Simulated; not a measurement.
# Charge state +1 of V_C-H in C (Fd-3m)

Wanted: the geometry of V_C-H at charge +1 in C (Fd-3m), and the states that it brings. We take a cell of 128 host atoms with 1 C taken out and 1 H put in.

Program: an electronic-structure code. Level of theory: plane-wave PAW DFT, PBEsol; relaxation and single points of a defect supercell at fixed charge in a uniform background. Results are calculated unless marked as measured.

## 1. The structure

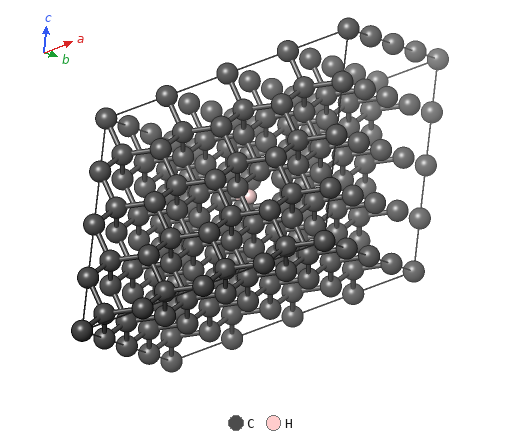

Start, viewed from a free direction; carbon dark grey, hydrogen pink. Bonds to atoms that aren't drawn are left out. Some periodic images of atoms are drawn too.

The cell holds 128 atoms: 127 C and 1 H. Cell: a = 10.052 Å, b = 10.052 Å, c = 10.052 Å, α = 60.0°, β = 60.0°, γ = 60.0°. It derives from C (space group Fd-3m). Nearest the centre at fractional (0.500, 0.500, 0.500): H128 at 0.44 Å, C85 at 1.54 Å, C54 at 1.54 Å, C84 at 1.54 Å, C78 at 1.54 Å, C53 at 2.51 Å, C55 at 2.51 Å, C83 at 2.51 Å. The cell carries charge +1.

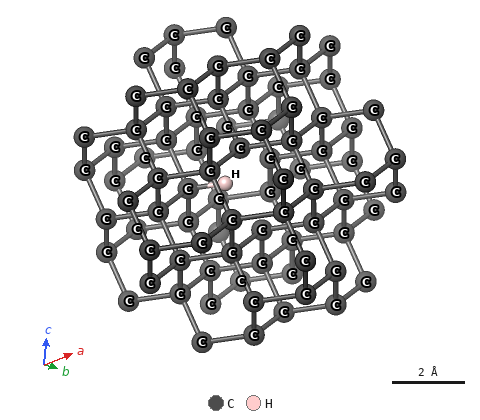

The atoms within 5 Å of the centre.

The host's dielectric constants go in as inputs: 5.87 for the electrons alone, 5.87 with the ions, from a response run on this crystal (DFPT, PBEsol) at that run's own cell.

The cell's shortest repeat is 10.1 Å.

## 2. Geometry, PBEsol

Random displacements of about 0.05 Å break the site symmetry at the start, so that the relaxation can reach a distorted minimum if there is one. Forces are taken at one point at (¼, ¼, ¼). The cell holds 1 electron fewer than the neutral one, with a uniform background that keeps it neutral on the whole.

The input, qp1.relax/input.yaml:

```yaml
crystal:
  lattice:
    - [0.0, 7.10752372, 7.10752372]
    - [7.10752372, 0.0, 7.10752372]
    - [7.10752372, 7.10752372, 0.0]
  atoms:
    - { symbol: C, position: [0.0, 0.0, 0.0] }
    - { symbol: C, position: [0.0625, 0.0625, 0.0625] }
[... 19 atom lines left out ...]
    - { symbol: C, position: [0.0625, 0.5625, 0.5625] }
[... 1 atom line left out ...]
    - { symbol: C, position: [0.0625, 0.5625, 0.8125] }
[... 21 atom lines left out ...]
    - { symbol: C, position: [0.3125, 0.3125, 0.5625] }
    - { symbol: C, position: [0.25, 0.25, 0.75] }
    - { symbol: C, position: [0.3125, 0.3125, 0.8125] }
[... 3 atom lines left out ...]
    - { symbol: C, position: [0.3125, 0.5625, 0.3125] }
    - { symbol: C, position: [0.25, 0.5, 0.5] }
    - { symbol: C, position: [0.3125, 0.5625, 0.5625] }
    - { symbol: C, position: [0.25, 0.5, 0.75] }
    - { symbol: C, position: [0.3125, 0.5625, 0.8125] }
[... 2 atom lines left out ...]
    - { symbol: C, position: [0.25, 0.75, 0.25] }
    - { symbol: C, position: [0.3125, 0.8125, 0.3125] }
    - { symbol: C, position: [0.25, 0.75, 0.5] }
    - { symbol: C, position: [0.3125, 0.8125, 0.5625] }
    - { symbol: C, position: [0.25, 0.75, 0.75] }
[... 6 atom lines left out ...]
    - { symbol: C, position: [0.5625, 0.0625, 0.5625] }
[... 1 atom line left out ...]
    - { symbol: C, position: [0.5625, 0.0625, 0.8125] }
[... 3 atom lines left out ...]
    - { symbol: C, position: [0.5625, 0.3125, 0.3125] }
    - { symbol: C, position: [0.5, 0.25, 0.5] }
    - { symbol: C, position: [0.5625, 0.3125, 0.5625] }
    - { symbol: C, position: [0.5, 0.25, 0.75] }
    - { symbol: C, position: [0.5625, 0.3125, 0.8125] }
[... 1 atom line left out ...]
    - { symbol: C, position: [0.5625, 0.5625, 0.0625] }
    - { symbol: C, position: [0.5, 0.5, 0.25] }
    - { symbol: C, position: [0.5625, 0.5625, 0.3125] }
    - { symbol: C, position: [0.5625, 0.5625, 0.5625] }
    - { symbol: C, position: [0.5, 0.5, 0.75] }
    - { symbol: C, position: [0.5625, 0.5625, 0.8125] }
[... 1 atom line left out ...]
    - { symbol: C, position: [0.5625, 0.8125, 0.0625] }
    - { symbol: C, position: [0.5, 0.75, 0.25] }
    - { symbol: C, position: [0.5625, 0.8125, 0.3125] }
    - { symbol: C, position: [0.5, 0.75, 0.5] }
    - { symbol: C, position: [0.5625, 0.8125, 0.5625] }
[... 7 atom lines left out ...]
    - { symbol: C, position: [0.8125, 0.0625, 0.5625] }
[... 4 atom lines left out ...]
    - { symbol: C, position: [0.75, 0.25, 0.25] }
    - { symbol: C, position: [0.8125, 0.3125, 0.3125] }
    - { symbol: C, position: [0.75, 0.25, 0.5] }
    - { symbol: C, position: [0.8125, 0.3125, 0.5625] }
    - { symbol: C, position: [0.75, 0.25, 0.75] }
[... 2 atom lines left out ...]
    - { symbol: C, position: [0.8125, 0.5625, 0.0625] }
    - { symbol: C, position: [0.75, 0.5, 0.25] }
    - { symbol: C, position: [0.8125, 0.5625, 0.3125] }
    - { symbol: C, position: [0.75, 0.5, 0.5] }
[... 5 atom lines left out ...]
    - { symbol: C, position: [0.75, 0.75, 0.25] }
[... 5 atom lines left out ...]
    - { symbol: H, position: [0.446296, 0.517901, 0.517901] }
  host:
    repeats: [4, 4, 4]
    atoms:
      - { symbol: C, position: [0.0, 0.0, 0.0] }
      - { symbol: C, position: [0.25, 0.25, 0.25] }
total_charge: 1
basis:
  ecutwfc: 420
  xc_grid: 2
hamiltonian:
  xc: pbesol
  pseudopotentials: { kind: paw, paw: { folder: soft_1 }, xc_functional: pbe }
kpoints:
  mp_grid: { grid: [1, 1, 1], shift: [0.25, 0.25, 0.25] }
scf:
  occupations: { method: fixed }
  max_iter: 80
output:
  forces: true
  charged_corrections:
    epsilon: 5.87
    static_epsilon: 5.87
    defect_position: [0.5, 0.5, 0.5]
relax:
  f_tol: 0.02
  max_steps: 80
  random_displacement: { amplitude: 0.05, seed: 9203 }
checkpoint:
  write: "../qp1.relax.run"
  compress: false
  write_wavefunctions: true
  write_every: 100000
```

Run with:

```
$ dft run input.yaml --threads 4 --pin off --max-ram 15073MiB --backend cpu --events-out ev --progress --plain --runs-dir out
```

Numbers of over 12 decimals in the logs are rounded to 6 here.

Output:

```text
[... repeated set-up lines and file paths are left out, and long positions are rounded to six places ...]
Engine: dft, aarch64-unknown-linux-gnu
Pseudopotentials: kind: paw
Pseudopotential: C, paw, valence charge 4, recommended cutoff 420 eV (normal), soft_1/C.paw
Pseudopotential: H, paw, valence charge 1, recommended cutoff 420 eV (normal), soft_1/H.paw
Functional definition: PBEsol
  exchange = pbesol_x
  correlation = pbesol_c
Crystal: 128 atoms, lattice volume = 718.100 Å³
Basis set: ecut = 420 eV, 14163 PW (Γ), exchange–correlation on 144×144×144 points (8 copies of the dense FFT grid, shifted against one another)
Bands: 382, of which v1, the nominal top of the filled ones, is band 254 counted from 1 (253 counted from 0)
Symmetry: 1 space group operations
k-points: 1
Non-local potential: C, projectors of the file, l = 0: 2, l = 1: 2, l = 2: 1
Non-local potential: H, projectors of the file, l = 0: 2, l = 1: 1
PAW form: soft (Blöchl's): semilocal exchange-correlation on the pseudo side does not see the compensation charge
PAW frozen core: C, regenerated for the run's functional, and the local potential with it (the file was generated under x = pbe(κ = 0.804, μ = 0.219515), c = pbe(β = 0.066725))
PAW one-centre angular grid: C, 110 points (default); XC on 64 Gauss nodes
PAW one-centre angular grid: H, 110 points (default); XC on 64 Gauss nodes
Initial density: superposition of atomic densities (chi_scale 0.1, normalization cell, long waves kept (reshape's long-wave potential 0.04 eV rms))
Initial wavefunctions: pseudopotential atomic-orbital guess
Functional: x = pbesol(κ = 0.804, μ = 0.123457), c = pbesol(β = 0.046)
SCF iter   1: F=—  HF=-31376.995736 eV  |F-HF|=—  |Δ(HF+E_count)|=         —  Δρ=1.41e-1  dr2=1.02e2  ethr=3.10e-3  ⟨swp⟩=5.0  Hψ=1291  notcnv=0  defer=126
preconditioner: auto → Resta (q_TF=auto, 2.575 Å⁻¹)  ε∞=4.3  [insulator: Δε(μ)=1.048 eV  Ē_g=17.143 eV  n_scr=180 (ndim 8)  ℏωp=31.2 eV  f_vac=0.000  ε∞_Penn≈4.3]
SCF iter   2: F=—  HF=-31349.491437 eV  |F-HF|=—  |Δ(HF+E_count)|=    2.75e1  Δρ=7.55e-2  dr2=2.96e1  ethr=3.10e-3  ⟨swp⟩=3.0  Hψ=647  notcnv=0  defer=126
SCF iter   3: F=—  HF=-31338.614393 eV  |F-HF|=—  |Δ(HF+E_count)|=    1.09e1  Δρ=1.54e-2  dr2=3.04e0  ethr=3.10e-3  ⟨swp⟩=3.0  Hψ=521  notcnv=0  defer=126
SCF iter   4: F=—  HF=-31338.186890 eV  |F-HF|=—  |Δ(HF+E_count)|=   4.28e-1  Δρ=7.10e-3  dr2=4.32e-1  ethr=5.99e-4  ⟨swp⟩=3.0  Hψ=433  notcnv=0  defer=126
SCF iter   5: F=—  HF=-31338.337748 eV  |F-HF|=—  |Δ(HF+E_count)|=   1.51e-1  Δρ=1.02e-2  dr2=1.18e0  ethr=8.51e-5  ⟨swp⟩=3.0  Hψ=467  notcnv=0  defer=126  recentre
SCF iter   6: F=—  HF=-31338.212827 eV  |F-HF|=—  |Δ(HF+E_count)|=   1.25e-1  Δρ=2.09e-3  dr2=1.55e-2  ethr=8.51e-5  ⟨swp⟩=3.0  Hψ=347  notcnv=0  defer=126
SCF iter   7: F=—  HF=-31338.223097 eV  |F-HF|=—  |Δ(HF+E_count)|=   1.03e-2  Δρ=9.38e-4  dr2=3.72e-3  ethr=3.05e-6  ⟨swp⟩=2.0  Hψ=383  notcnv=0  defer=126
SCF iter   8: F=—  HF=-31338.224703 eV  |F-HF|=—  |Δ(HF+E_count)|=   1.61e-3  Δρ=3.37e-4  dr2=9.31e-4  ethr=7.32e-7  ⟨swp⟩=3.0  Hψ=638  notcnv=0  defer=126
SCF iter   9: F=—  HF=-31338.224779 eV  |F-HF|=—  |Δ(HF+E_count)|=   7.61e-5  Δρ=1.79e-4  dr2=3.27e-4  ethr=1.83e-7  ⟨swp⟩=2.0  Hψ=307  notcnv=0  defer=126
SCF iter  10: F=—  HF=-31338.224764 eV  |F-HF|=—  |Δ(HF+E_count)|=   1.56e-5  Δρ=4.31e-5  dr2=1.79e-5  ethr=6.43e-8  ⟨swp⟩=2.0  Hψ=266  notcnv=0  defer=126
SCF iter  11: F=-31338.224762 eV  HF=-31338.224763 eV  |F-HF|=8.27e-7  |Δ(HF+E_count)|=   9.28e-7  Δρ=8.82e-6  dr2=9.94e-7  ethr=1.97e-9  ⟨swp⟩=4.0  Hψ=853  notcnv=0
SCF 1 converged in 11 iterations: F = -31338.224762 eV  dr2 = 9.94e-7
  greatest PAW one-centre occupation: 0.661 electrons in one spin orbital (limit 2), on the C atom at site 53 (counted from 0), in its partial waves of l = 0
relax step   1: F+E_penalty+E_count = -31338.22476215 eV  Δ(F+E_penalty+E_count) = +0.000e0 eV  max|allowed force component| = 4.552e0 eV/Å  Δτ_max = 0.0000 Å  (11 SCF iters, dr2 threshold 1.00e-5 eV, accepted)
[... the SCF cycles and remarks between the steps are left out from here to the last step ...]
relax step   2: F+E_penalty+E_count = -31345.59676472 eV  Δ(F+E_penalty+E_count) = -7.372e0 eV  max|allowed force component| = 1.858e0 eV/Å  Δτ_max = 0.1545 Å  (6 SCF iters, dr2 threshold 1.00e-4 eV, accepted)
relax step   3: F+E_penalty+E_count = -31347.15071270 eV  Δ(F+E_penalty+E_count) = -1.554e0 eV  max|allowed force component| = 1.035e0 eV/Å  Δτ_max = 0.2000 Å  (6 SCF iters, dr2 threshold 1.00e-4 eV, accepted)
relax step   4: F+E_penalty+E_count = -31347.27027519 eV  Δ(F+E_penalty+E_count) = -1.196e-1 eV  max|allowed force component| = 3.664e-1 eV/Å  Δτ_max = 0.0942 Å  (5 SCF iters, dr2 threshold 1.00e-4 eV, accepted)
relax step   5: F+E_penalty+E_count = -31347.28225436 eV  Δ(F+E_penalty+E_count) = -1.198e-2 eV  max|allowed force component| = 3.945e-1 eV/Å  Δτ_max = 0.0975 Å  (5 SCF iters, dr2 threshold 1.68e-5 eV, accepted)
relax step   6: F+E_penalty+E_count = -31347.28967237 eV  Δ(F+E_penalty+E_count) = -7.418e-3 eV  max|allowed force component| = 6.960e-2 eV/Å  Δτ_max = 0.0262 Å  (5 SCF iters, dr2 threshold 1.95e-5 eV, accepted)
SCF iter   1: F=—  HF=-31347.291185 eV  |F-HF|=—  |Δ(HF+E_count)|=         —  Δρ=2.41e-4  dr2=3.11e-4  ethr=5.31e-7  ⟨swp⟩=4.0  Hψ=720  notcnv=0  defer=126
SCF iter   2: F=—  HF=-31347.291123 eV  |F-HF|=—  |Δ(HF+E_count)|=   6.28e-5  Δρ=1.16e-4  dr2=5.77e-5  ethr=6.12e-8  ⟨swp⟩=2.0  Hψ=438  notcnv=0  defer=124
SCF iter   3: F=—  HF=-31347.290417 eV  |F-HF|=—  |Δ(HF+E_count)|=   7.06e-4  Δρ=5.67e-5  dr2=3.43e-5  ethr=1.14e-8  ⟨swp⟩=2.0  Hψ=474  notcnv=0  defer=120
SCF iter   4: F=—  HF=-31347.290412 eV  |F-HF|=—  |Δ(HF+E_count)|=   4.62e-6  Δρ=1.36e-5  dr2=1.43e-6  ethr=6.75e-9  ⟨swp⟩=3.0  Hψ=539  notcnv=0  defer=120
SCF iter   5: F=—  HF=-31347.290412 eV  |F-HF|=—  |Δ(HF+E_count)|=   1.61e-7  Δρ=5.61e-6  dr2=3.13e-7  ethr=2.81e-10  ⟨swp⟩=2.0  Hψ=372  notcnv=0  defer=120
SCF iter   6: F=-31347.290412 eV  HF=-31347.290412 eV  |F-HF|=3.14e-9  |Δ(HF+E_count)|=   3.49e-8  Δρ=1.84e-6  dr2=1.79e-8  ethr=1.97e-11  ⟨swp⟩=4.0  Hψ=895  notcnv=0
SCF 7 converged in 6 iterations: F = -31347.290412 eV  dr2 = 1.79e-8
relax step   7: F+E_penalty+E_count = -31347.29041189 eV  Δ(F+E_penalty+E_count) = -7.395e-4 eV  max|allowed force component| = 6.650e-3 eV/Å  Δτ_max = 0.0020 Å  (6 SCF iters, accepted)
NSCF: frozen V_eff on 1 k-points
the band table was solved once a step of the walk had ended and its energy, with any forces and stress, was formed, with the checks that follow a solve (1882 applications of the Hamiltonian). They found nothing against the state; [...]
SCF converged after 6 iterations
Free energy (F): -31347.290412 eV
Harris-Foulkes:  -31347.290412 eV  (|F-HF|=3.14e-9)
Internal energy: -31347.290412 eV  (E = F + TS)
E sigma→0 (E₀):  -31347.290412 eV
Fermi energy:    13.472514 eV
--- Per-component energies (eV) ---
  E_band       = 2201.802373
  E_kinetic    = 11427.422297
  E_local      = -7150.478336  (includes V_loc(G=0)·N_el)
  E_nonlocal   = 2917.349891
  E_hartree    = 1730.926536
  E_xc         = -6022.861061
  E_vxc        = -7461.413455  (∫ρ·V_xc dr)
  E_paw        = -12202.746075  (= ΣΔE_a)
  E_vpaw       = -992.932312  (= ΣTr[D̂ρ^β])
  E_aug_tail   = 0.001439  (compensation charges beyond the density's cutoff)
  E_ewald      = -22049.584864
  E_core_change = 2.679762  (= ΣΔE_core)
  E_smearing   = -0.000000  (= −TS)
  E_closure    = 0.000000  (closes the sum)
  E_deformation_potential = 21.680979  (in the stress; not in F)
  Σ components = -31347.290412   (vs F -31347.290412, Δ=0.00e0)
--- Forces (eV/Å), atoms counted from 1 ---
  atom   1  C      0.00055156     0.00047908     0.00129485
  atom   2  C      0.00068686     0.00039481     0.00045546
  [... 50 atoms left out ...]
  atom  53  C     -0.00258339    -0.00058808    -0.00045483
  atom  54  C     -0.00161789     0.00499940     0.00413996
  atom  55  C      0.00074335     0.00458058    -0.00181038
  [... 5 atoms left out ...]
  atom  61  C     -0.00038763    -0.00231825     0.00665014
  [... 15 atoms left out ...]
  atom  77  C     -0.00065418     0.00316666     0.00091056
  atom  78  C     -0.00187466     0.00252782    -0.00272527
  atom  79  C      0.00069985    -0.00337492     0.00328537
  [... 4 atoms left out ...]
  atom  84  C      0.00097129     0.00235885     0.00084081
  atom  85  C     -0.00308259    -0.00311216    -0.00216940
  [... 42 atoms left out ...]
  atom 128  H     -0.00234788     0.00324796     0.00583277
  max |Σ_I F_I| component: 4.04e-5 eV/Å
--- Charged-cell corrections in eV (Makov–Payne, q = +1.000 e, ε = 5.870) ---
  F (periodic)     = -31347.290412  (uncorrected; the corrections below are reported, never added to it)
  E_corr1          = +0.395605  (monopole, q²α_M/2εL)
  F Makov-Payne    = -31346.894807  (F + E_corr1; no measured alignment; for a localised charge, not one spread in a band: unchecked)
  no potential alignment in this run, which stands beside a crystal: run the host's input off dft write-host-input, and read the two finished runs by dft place-levels (neither reads a slab, a wire or a sheet, whose cell leaves a vacuum)
--- Band table (eV) ---
  k-point 0: bands = ["-8.1452", "-7.2845", "-6.7583", "-6.7255", [... 374 left out ...] "24.2381", "24.3315", "24.3775", "24.4227"]
--- Relaxed structure (7 steps of the walk, 7 accepted, 0 SCFs on fresh bases) ---
  F+E_penalty+E_count = -31347.29041189 eV   max|allowed force component| = 6.650e-3 eV/Å
  atoms:
    - { symbol: C, position: [0.000344, -2.4303818053603008e-5, -0.000612] }
    - { symbol: C, position: [0.062811, 0.062539, 0.061950] }
    [... 50 atoms left out ...]
    - { symbol: C, position: [0.244960, 0.501389, 0.500799] }
    - { symbol: C, position: [0.296441, 0.567351, 0.566761] }
    - { symbol: C, position: [0.245735, 0.501169, 0.751225] }
    [... 5 atoms left out ...]
    - { symbol: C, position: [0.245732, 0.751812, 0.500584] }
    [... 15 atoms left out ...]
    - { symbol: C, position: [0.499772, 0.253522, 0.499081] }
    - { symbol: C, position: [0.572820, 0.293411, 0.567131] }
    - { symbol: C, position: [0.499823, 0.253520, 0.747428] }
    [... 4 atoms left out ...]
    - { symbol: C, position: [0.572821, 0.567739, 0.292773] }
    - { symbol: C, position: [0.573196, 0.566564, 0.565983] }
    [... 42 atoms left out ...]
    - { symbol: H, position: [0.425772, 0.523124, 0.522588] }
```

Wall time 80 s (4 threads of Arm Neoverse V2, shared host); peak memory 1.8 GiB; 4.9 min of CPU time.

Relaxation path:

```
step  energy less that of the first step (eV)  largest force component (eV/Å)
   1                                   0.0000                          4.5523
   2                                  -7.3720                          1.8582
   3                                  -8.9260                          1.0354
   4                                  -9.0455                          0.3664
   5                                  -9.0575                          0.3945
   6                                  -9.0649                          0.0696
   7                                  -9.0656                          0.0066
```

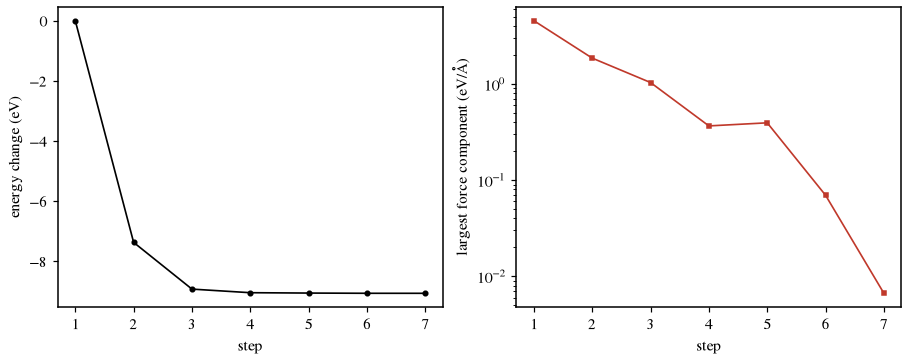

Energy and largest force along the relaxation.

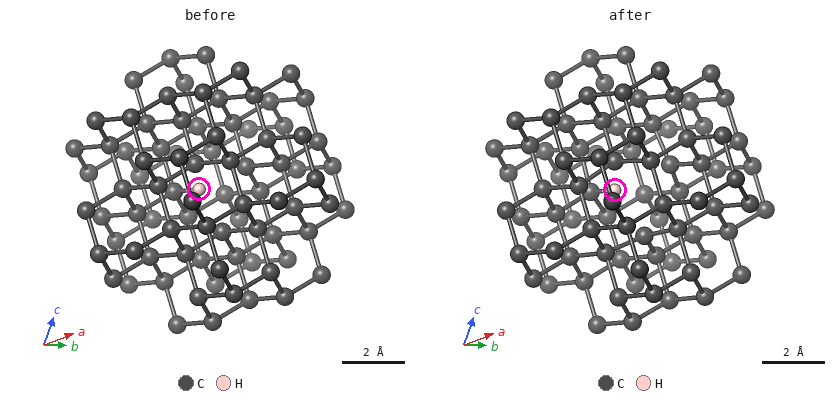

Before and after: the atoms that start within 5 Å of the centre. H128, which moves most, is ringed if it is among them.

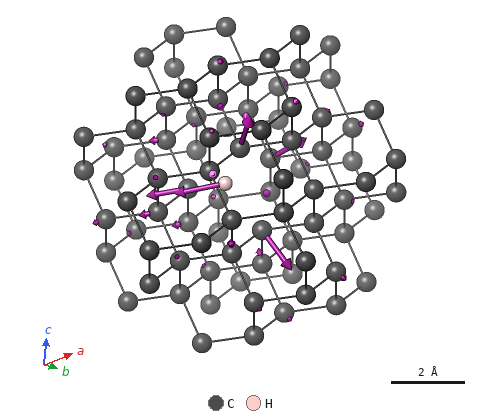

Displacements in the relaxation from the typed sites near the centre, exaggerated, the mean shift taken out; the longest in the cell stands for 0.17 Å.

The atoms that moved most (Å, from the sites as typed, ahead of the random displacement, the mean shift of all atoms taken out):

```
atom      dx      dy      dz  length
H128   0.074  -0.110  -0.110   0.172
 C84  -0.100  -0.064   0.109   0.161
 C78  -0.099   0.109  -0.064   0.161
 C85   0.057   0.103   0.103   0.157
 C54   0.068  -0.081  -0.081   0.133
 C53   0.019  -0.027  -0.027   0.043
 C61   0.020  -0.024  -0.019   0.036
 C55   0.020  -0.019  -0.024   0.036
```

The largest force component ends at 0.0067 eV/Å, within the tolerance of 0.02 eV/Å. The energy fell by 9.07 eV, counted from the randomly displaced start.

The atoms nearest to the centre after the run:

```
atom  distance (Å)
H128         0.610
 C54         1.671
 C85         1.689
 C78         1.696
 C84         1.701
 C86         2.479
 C79         2.482
 C92         2.482
 C77         2.483
 C83         2.486
 C90         2.488
C108         2.512
C114         2.515
C116         2.516
 C55         2.541
```

Neighbours of the added atoms: H128: C54 1.06, C78 1.98, C84 1.98 Å.

(Continued in part 2 of 2.)

[Logs are printed without paths, hosts, clocks, repeated set-up lines and the standing remarks that a program may print on its own settings, such as how far it seeks lower states.]

[Hosts, paths, dates, database ids (printed as entryN), source tags and the programs' standing remarks are cut or masked in the printed files.]

[A defect's name tells the site on which it was built; relaxed atoms can leave that site.]

[For some hosts the program warned that the k-mesh of the response run may be too coarse for force constants and the static dielectric constant; such warnings are not shown here.]
